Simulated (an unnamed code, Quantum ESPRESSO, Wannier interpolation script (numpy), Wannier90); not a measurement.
# Spin Hall response of Cr, part 2 of 2

Wanted: a Wannier model of Cr with spin–orbit coupling and its spin Hall conductivity.

Quantum ESPRESSO and Wannier90; PBE, plane waves, spinors with spin–orbit coupling; Wannier interpolation.

So far. Step 2 (Self-consistent run): The moments are lost.

**7. Berry-phase sums**

Level of this step: Wannier interpolation of PBE plane-wave DFT on spinors with spin-orbit coupling, PseudoDojo norm-conserving fully relativistic potentials; rigid bands, intrinsic parts; majority spin along the axis (Wannier interpolation script (numpy)).

Now the model is summed over the zone. Several meshes show the convergence; the finer ones use the symmetry of the state to skip equivalent points.

A script takes Wannier90's subspace and gauge as they are, with no iterations of its own, and reads the exact spin matrices. Pairs of states closer than 0.02 eV are damped in the spin and orbital sums (the key broadening serves the optics alone). Meshes are rounded to multiples of the Wannier mesh, and the results are averaged over the point group, which imposes its zeros and equalities. The key l_leaves_out drops the listed p shells from the orbital operator. Vectors are given as (σ_yz, σ_zx, σ_xy). The axis is that of the majority spin, which the programs print as a positive magnetization (up less down electrons); the magnetic moment of electrons points against their spin, so papers that count along it give the other sign.

Input file berry.in:

```
seed = w
model = wannier90
reduce_mesh = true
fermi_energy = 17.04426
temperature = 200
threads = 2
electrons = 12
meshes = 25 25 25  55 55 55  85 85 85
outer_window = 9.31 64.58
frozen_window = 9.31 20.04
l_leaves_out = 2 5  # p shells of the metals
broadening = 0.2
```

Started as:

```sh
python berry.py berry.in
```

Output:

```text
Wannier interpolation of Berry-phase quantities

 bands 74, functions 36, k-points 125 (5 5 5), neighbours 6
 states in the outer window: 64 to 72; frozen: 20 to 24
 subspace: Omega_I = 23.1221 A^2 [...]; least singular value of the projections 1.87e-01; [...]; share on the trial orbitals 0.9916
 total spread 40.9271 A^2
   n      centre (A)                     spread (A^2)
   1    0.0000    0.0000    0.0000     1.8181
   2    0.0000    0.0000    0.0000     1.8181
   3    0.0000    0.0000    0.0000     1.7660
   4    0.0000    0.0000    0.0000     1.7660
   5    0.0000    0.0000    0.0000     1.7660
   6    0.0000    0.0000    0.0000     1.7660
[...]
sums are averaged over 96 operations of the point group (48 with time reversal)
 Fermi level of the model for 12 electrons at 200 K: 16.9990 eV (-45 meV from the typed one)
 model ready after 9 s

 anomalous Hall conductivity at the Fermi level (S/cm)
   mesh            T = 0: yz          zx          xy    |  T: yz          zx          xy       seconds   points summed
   25   25   25          0.0         0.0         0.0  |         0.0         0.0         0.0      23.2     15625
   55   55   55          0.0         0.0         0.0  |         0.0         0.0         0.0      10.4      7000
   85   85   85          0.0         0.0         0.0  |         0.0         0.0         0.0      30.1     20625
 mesh 25 25 25: spin Hall z:xy x:yz y:zx    -167.5    -167.5    -167.5; orbital    3548.7    3548.7    3548.7; Nernst   0.000   0.000   0.000
 mesh 55 55 55: spin Hall z:xy x:yz y:zx    -169.7    -169.7    -169.7; orbital    3546.6    3546.6    3546.6; Nernst   0.000   0.000   0.000
 mesh 85 85 85: spin Hall z:xy x:yz y:zx    -172.8    -172.8    -172.8; orbital    3547.5    3547.5    3547.5; Nernst   0.000   0.000   0.000
 largest part removed by the averaging on the shifted mesh 25 25 25 (noise of model and mesh): ahc 0, shc 7, ohc 25

 at the Fermi level, T = 200 K: states below 12.000, density of states 1.478 /eV a cell
[...]
plasma energies xx yy zz (eV):    5.940    5.940    5.940
[...]
spin Hall conductivity ((hbar/e) S/cm); rows current, columns field
   x         0.0        0.0        0.0
             0.0        0.0     -172.8
             0.0      172.8        0.0
   y         0.0        0.0      172.8
             0.0        0.0        0.0
          -172.8        0.0        0.0
   z         0.0     -172.8        0.0
           172.8        0.0        0.0
             0.0        0.0        0.0
 orbital (atom-centred) Hall conductivity ((hbar/e) S/cm); rows current, columns field
   x         0.0        0.0        0.0
             0.0        0.0     3547.5
             0.0    -3547.5        0.0
   y         0.0        0.0    -3547.5
             0.0        0.0        0.0
          3547.5        0.0        0.0
   z         0.0     3547.5        0.0
         -3547.5        0.0        0.0
             0.0        0.0        0.0
[...]
done after 73 s
```

It took 73 s on 2 threads of Arm Neoverse V1, shared host; peak memory 0.59 GiB; 2.4 min of CPU time.

The model could not be held against a path, so its sums are not taken as properties.

This step gave:

```
least singular value of the projections : 0.1871
```

**8. Spin Hall conductivity by postw90**

postw90 gives one component by its own formula, as a check of size and sign.

Input file w.win:

```
(the same file with)
berry = true
berry_task = shc
shc_method = qiao
berry_kmesh = 15 15 15
shc_alpha = 1
shc_beta = 2
shc_gamma = 3
kubo_adpt_smr = false
kubo_smr_fixed_en_width = 0.02
fermi_energy_min = 16.0443
fermi_energy_max = 18.0443
fermi_energy_step = 0.1
```

Started as:

```sh
OMP_NUM_THREADS=1 mpirun -n 2 postw90.x w > shc.out
```

Output:

```text
[excerpt: banners, tables of k-points and intermediate centres left out]
                                    SYSTEM
                                    ------
                              Lattice Vectors (Ang)
                    a_1     2.968899   0.000000   0.000000
                    a_2     0.000000   2.968899   0.000000
                    a_3     0.000000   0.000000   2.968899
                   Unit Cell Volume:      26.16896  (Ang^3)
                        Reciprocal-Space Vectors (Ang^-1)
                    b_1     2.116335   0.000000   0.000000
                    b_2     0.000000   2.116335   0.000000
                    b_3     0.000000   0.000000   2.116335
 *----------------------------------------------------------------------------*
 |   Site       Fractional Coordinate          Cartesian Coordinate (Ang)     |
 +----------------------------------------------------------------------------+
 | cr   1   0.00000   0.00000   0.00000   |    0.00000   0.00000   0.00000    |
 | cr   2   0.50000   0.50000   0.50000   |    1.48445   1.48445   1.48445    |
 *----------------------------------------------------------------------------*
 *-------------------------------- POSTW90 -----------------------------------*
 |  Number of Wannier Functions               :                36             |
 |  Number of electrons per state             :                 1             |
 |  Scissor shift applied to conduction bands :             0.000             |
 |  Number of valence bands                   :       not defined             |
 |  Fermi energy     :      21 steps from   16.044 to   18.044 eV             |
 |  Output verbosity (1=low, 5=high)          :                 1             |
 |  Timing Level (1=low, 5=high)              :                 1             |
[... cut ...]
 +----------------------------------------------------------------------------+
 | Completeness relation is fully satisfied [Eq. (B1), PRB 56, 12847 (1997)]  |
 +----------------------------------------------------------------------------+
 |                  b_k Vectors (Ang^-1) and Weights (Ang^2)                  |
 |                  ----------------------------------------                  |
 |            No.         b_k(x)      b_k(y)      b_k(z)        w_b           |
 |            ---        --------------------------------     --------        |
 +----------------------------------------------------------------------------+
 |                           b_k Directions (Ang^-1)                          |
 |                           -----------------------                          |
 |            No.           x           y           z                         |
 |            ---        --------------------------------                     |
 +----------------------------------------------------------------------------+
 Reading restart information from file w.chk :
 written on   at 20:04:50 ... done
 Reading overlaps from w.mmn in get_AA_R
 Reading spin matrices from w.spn in get_SS_R : Created
 Reading spin matrices from w.spn in get_SHC_R : Created
 Reading overlaps from w.mmn in get_SHC_R
 Properties calculated in module  b e r r y
   * Spin Hall Conductivity
     Qiao's SHC (Phys.Rev.B 98.214402)
     Fermi energy scan
 Calculation started
   k-points       wall      diff
 Interpolation grid: 15 15 15
 Using fixed smearing
       fixed smearing width    0.020 eV
 Output data files related to Spin Hall conductivity:
   * w-shc-fermiscan.dat
 All done: postw90 exiting
```

T = 0 K, mesh [15, 15, 15]. Spin Hall conductivity, z:xy against shift of the Fermi energy, zero at the Fermi energy typed for the model:

```csv
shift of the Fermi energy (eV),"spin Hall conductivity, z:xy ((hbar/e) S/cm)"
-1.000,-99.6
-0.900,88.4
-0.800,-257
-0.700,-193
-0.600,-153
-0.500,-272
-0.400,-186
-0.300,-168
-0.200,-163
-0.100,-167
0.000,-162
0.100,-106
0.200,-183
0.300,-178
0.400,-254
0.500,-44.5
0.600,-204
0.700,-69.7
0.800,-155
0.900,1605
1.000,149
```

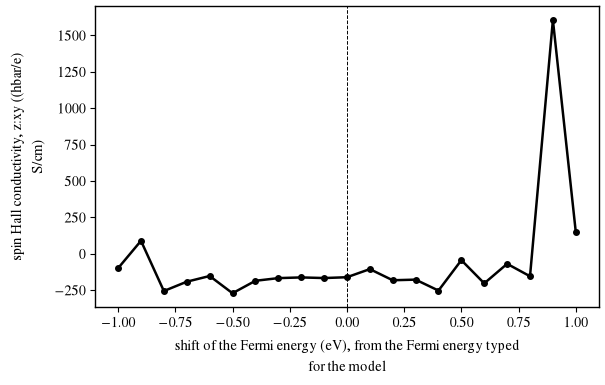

Spin Hall conductivity, z:xy against shift of the Fermi energy.

The scan is centred on the Fermi energy typed for the model. At zero temperature and on this coarse mesh it is a rough check.

**9. Outcome**

| Quantity | Value |
| --- | --- |
| Hall conductivities | none obtained |

What this shows: No Hall value is taken from this chain: the model could not be checked on a path, as told above.

[Logs and program files are shortened in this print: banners, set-up blocks, solver, clock and traceback lines can be left out without a mark of their own.]

[Logs are printed without paths, hosts, clocks, repeated set-up lines and the standing remarks that a program may print on its own settings, such as how far it seeks lower states.]

[Hosts, paths, dates, database ids (printed as entryN), source tags and the programs' standing remarks are cut or masked in the printed files.]

[Where a cell is said to come from a database of computed structures, the database is the Materials Project.]

[Lattice constants of own cells that a recipe calls measured were typed without a cited source.]

[This study's Quantum ESPRESSO runs used version 7.5.]
